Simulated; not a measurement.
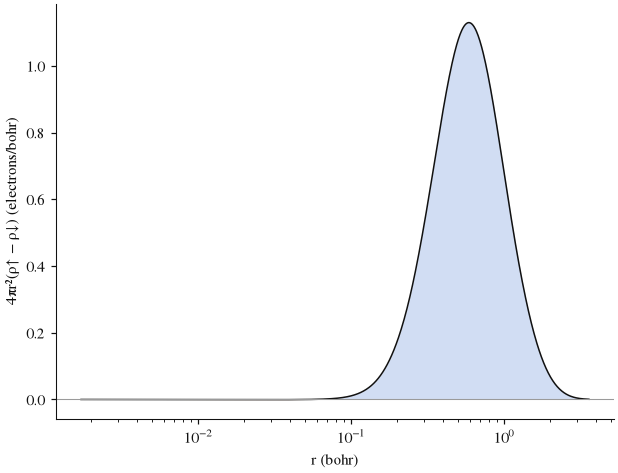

The Cu²⁺ ion in the configuration [Ar] 3d9 (high spin). All numbers are computed, not measured: scalar-relativistic Kohn-Sham, MS2 meta-GGA, spin-polarised, spherical densities, finite nucleus (the in-house radial solver).

The plot shows the radial spin density.

Question: Describe it and give its main numbers.

Answer: The curve integrates to 1 unpaired electron, held by 3d (+1). Its largest value, 1.13 electrons/bohr, lies near r = 0.59 bohr. Regions of the opposite sign are negligible.

Run time: the run behind this needed 0.12 s of wall time on one thread of Arm Neoverse V2. The host was shared with other jobs, which can slow a run.
